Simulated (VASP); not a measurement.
# FePSe3 with r2SCAN: from relaxation to properties, part 2 of 2

Aim: relax FePSe3 with r2SCAN, compute its properties on that cell and hold them against experiment. The start is a computed cell from the Materials Project.

VASP 6.6.1; r2SCAN, spin-polarised from a ferromagnetic start; plane waves and PAW (Fe, P, Se).

Still holding for the runs below: The magnetic state follows from one typed start and may not be the lowest. Experiment finds antiferromagnetic order in this phase (below 122 K, arxiv:2207.08589), so this ferromagnetic run describes another state.

So far. Step 4 (Density, ELF and potential (r2SCAN)): In this run the pressure is 0.04 GPa, small enough to go on. Step 5 (Bands along the symmetry lines (r2SCAN)): There is no gap at this level. The relaxed cell has a = 6.267, c = 20.468 Å (conventional setting).

## (6) Density of states (r2SCAN)

Here the states are counted by energy and projected on the atoms. The mesh is finer than in the run before.

Input file INCAR:

```
SYSTEM = FePSe3
PREC = Accurate
ENCUT = 400
EDIFF = 1E-06
NELM = 100
ISMEAR = -5
SIGMA = 0.05
LREAL = .FALSE.
ALGO = Normal
METAGGA = R2SCAN
LASPH = .TRUE.
NBANDS = 65
ISPIN = 2
MAGMOM = 3.496 3.496 -0.01 -0.01 0.098 0.098 0.098 0.098 0.098 0.098
LMAXMIX = 4
LORBIT = 11
LWAVE = .FALSE.
LCHARG = .FALSE.
KPAR = 8
NEDOS = 2001
```

Input file POSCAR:

```
FePSe3
1.0
    3.1337250483      1.8092555378      6.8225313530
   -3.1337237818      1.8092577314      6.8225313530
   -0.0000012665     -3.6185132692      6.8225313530
Fe P Se
2 2 6
Direct
    0.1667007289      0.1667007289      0.1667007289
    0.8332992711      0.8332992711      0.8332992711
    0.4462636254      0.4462636254      0.4462636254
    0.5537363746      0.5537363746      0.5537363746
    0.7603686243      0.0796234586      0.4199145506
    0.0796234586      0.4199145506      0.7603686243
    0.4199145506      0.7603686243      0.0796234586
    0.2396313757      0.9203765414      0.5800854494
    0.9203765414      0.5800854494      0.2396313757
    0.5800854494      0.2396313757      0.9203765414
```

Input file KPOINTS:

```
Automatic mesh
0
Gamma
6 6 6
0 0 0
```

The projector-augmented-wave data sets are Fe, P and Se (PBE family, release 64).

Command:

```
$ mpirun -np 8 vasp_std
```

Wall time 8.1 min (8 MPI ranks of Intel Xeon 6975P-C (Granite Rapids), shared host); peak memory 6.8 GiB.

With tetrahedra the forces and stress of a metal are not exact derivatives of the energy.

Numbers from this step:

* irreducible k-points: 40
* free energy (TOTEN): -134.9919 eV
* Fermi energy: 3.559 eV
* pressure: 0.02233 GPa
* DOS at the Fermi level: 2.019 states/eV/cell

The density of states has structure finer than the step of the table below, so its rows give means over 1 eV, whole bins alone (the curve runs from -12.0 to 4.13 eV). Peaks (eV: height): total up -4.7: 12.5, -3.8: 12.2, -3.5: 10.8, -3.2: 7.96; total down -2.2: 8.46, -0.1: 9.32, 0.6: 7.21, 1.2: 11.4; Fe d up -4.7: 7.1, -4.2: 4.76, -3.7: 7.95, -3.5: 7.59; Fe d down -0.1: 7.57, 0.1: 4.77, 0.6: 5.97, 1.2: 8.86; Se p up -2.9: 2.82, -2.7: 2.51, -0.8: 2.64, -0.5: 2.81.

States under -12.0 eV and over 4.1 eV are left out. Table of density of states by energy, zero at the Fermi level; means over each step; 7 of 18 lines; values in states/eV/cell:

| energy (eV) | total up | total down | Fe d up | Fe d down | Se p up | Se p down | P p up |
| --- | --- | --- | --- | --- | --- | --- | --- |
| -11 | 0.858 | 0.930 | 0.00419 | 0.00259 | 0.0292 | 0.0314 | 0.0434 |
| -10 | 0.0700 | 0.0126 | 5.4e-4 | 2.4e-5 | 0.00996 | 0.00178 | 9.3e-4 |
| -9 | 0.927 | 0.986 | 0.0212 | 0.00962 | 0.127 | 0.136 | 0.0119 |
| -8 | 0 | 0 | 0 | 0 | 0 | 0 | 0 |
| -7 | 1.73 | 0.955 | 0.0661 | 0.00465 | 0.421 | 0.209 | 0.315 |
| -6 | 2.56 | 3.17 | 0.173 | 0.0391 | 0.746 | 0.949 | 0.376 |
| -5 | 4.96 | 0.913 | 2.60 | 0.00833 | 0.892 | 0.332 | 0.136 |
| -4 | 6.44 | 2.46 | 4.05 | 0.0636 | 0.816 | 0.924 | 0.134 |
| -3 | 4.94 | 4.76 | 1.38 | 0.339 | 1.51 | 2.00 | 0.129 |
| -2 | 2.59 | 4.70 | 0.323 | 0.560 | 1.11 | 2.09 | 0.0503 |
| -1 | 3.28 | 0.367 | 0.705 | 0.239 | 1.39 | 0.0211 | 0.0372 |
| 0 | 0.440 | 3.01 | 0.0868 | 2.43 | 0.214 | 0.107 | 0.00101 |
| 1 | 0.0472 | 3.64 | 2.6e-4 | 2.70 | 0.0160 | 0.206 | 0.00102 |
| 2 | 2.28 | 4.68 | 0.0464 | 2.17 | 0.705 | 0.857 | 0.138 |
| 3 | 3.17 | 2.86 | 0.0366 | 0.300 | 0.594 | 0.634 | 0.486 |

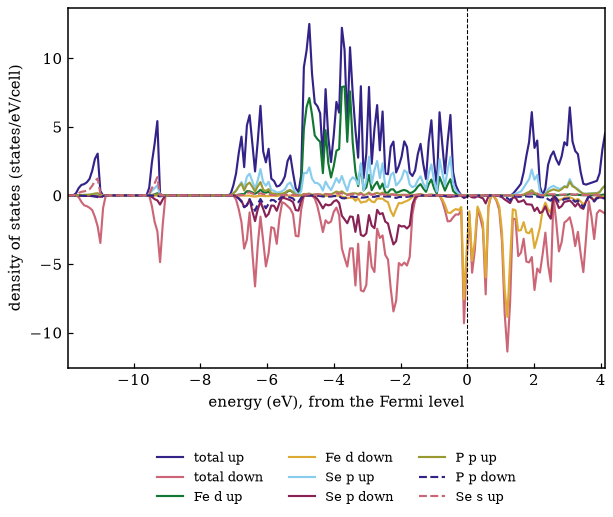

Density of states against energy. Down spins are drawn negative.

The finer mesh and the other smearing move the Fermi level by -0.02 eV from the 4×4×4 run, a small shift, which tests the Fermi level alone. Of the states within 0.3 eV of the Fermi level, the largest shares in the PAW spheres are Fe d 81 %. The rest lies in smaller channels or between the spheres.

## (7) Vibrations at Γ (r2SCAN)

Zone-centre modes test whether the atoms sit at a minimum within this cell. IBRION = 6 takes the force constants from differences of forces between displaced cells, so the forces must be tight.

Input file INCAR:

```
SYSTEM = FePSe3
PREC = Accurate
ENCUT = 400
EDIFF = 1E-08
NELM = 100
ISMEAR = 1
SIGMA = 0.2
LREAL = .FALSE.
ALGO = Normal
METAGGA = R2SCAN
LASPH = .TRUE.
NBANDS = 51
ISPIN = 2
MAGMOM = 3.496 3.496 -0.01 -0.01 0.098 0.098 0.098 0.098 0.098 0.098
LMAXMIX = 4
LORBIT = 11
LWAVE = .FALSE.
LCHARG = .FALSE.
KPAR = 8
IBRION = 6
NFREE = 2
POTIM = 0.015
ISIF = 2
NSW = 1
```

POSCAR is that of step 6.

KPOINTS is that of step 6.

Command:

```
$ mpirun -np 8 vasp_std
```

Wall time 68 min (8 MPI ranks).

The run was stopped at its time limit, by a STOPCAR file.

More ranks or a longer limit would be the way on.

## (8) Outcome

```yaml
relaxed_volume: 23.21 Å³/atom
relaxed_conventional_cell_a_b_c: 6.267, 6.267, 20.468 Å; angles 90.0, 90.0, 120.0°
space_group_after_relaxing_within_0p02_a: R-3 (No. 148)
moment_of_the_cell_6x6x6_mesh: 8.00 μB
largest_site_moment_6x6x6_mesh: 3.50 μB on Fe1
band_gap: none, a half-metal
dos_at_the_fermi_level: 2.02 states/eV/cell
```

In words: With r2SCAN, FePSe3 relaxes to 23.21 Å³/atom in space group R-3, comes out as a half-metal, with a gap in one spin channel alone and keeps moments of up to 3.50 μB (6×6×6 mesh). Not obtained: vibrations at Γ (r2SCAN), because the run hit its time limit. Bands along the symmetry lines (r2SCAN), spin up: On this path the gap is direct, 1.54 eV, with the valence top between L and B1 and the conduction bottom between L and B1. Bands along the symmetry lines (r2SCAN), spin down: Of the bands kept, 1 crosses the Fermi level on this path. Spin-orbit coupling is left out; it would split some degenerate bands. Only the typed magnetic starts were tried, so the magnetic ground state may differ and with it the other results. Only ferromagnetic starts were used, while the crystal orders antiferromagnetically, so what depends on the order belongs to another state. The bonds form layers, and without a dispersion term the spacing between them, and what depends on it, is unreliable. No search among competing phases was made, and a listed structure need not be the one stable at ambient conditions. All values are for a static lattice at zero temperature.

Computed beside measured:

| quantity | measured | r2SCAN |
| --- | --- | --- |
| lattice constant a (Å) | 6.26 | 6.267 (+0.1 %) |
| lattice constant c (Å) | 19.8 | 20.468 (+3.4 %) |

Measured values from arxiv:2207.08589 (2022).

How well it matches: The lattice constant a is off by +0.1 %. The lattice constant c is off by +3.4 %. The runs are ferromagnetic and the sample is antiferromagnetic, so the match is not graded. Zero-point motion and thermal expansion (measured at up to 300 K) are not in the computed lattice constants.

[Lines on the potential files, build, host, timing and source positions are cut from VASP's logs without a mark.]

[Logs are printed without paths, hosts, clocks, repeated set-up lines and the standing remarks that a program may print on its own settings, such as how far it seeks lower states.]

[Hosts, paths, dates, database ids (printed as entryN), source tags and the programs' standing remarks are cut or masked in the printed files.]

[A measured line is paired with the nearest computed mode of its activity, which favours agreement.]

[In band tables of VASP the shares of atoms and orbitals are scaled to a sum of 1 inside the atoms' spheres.]
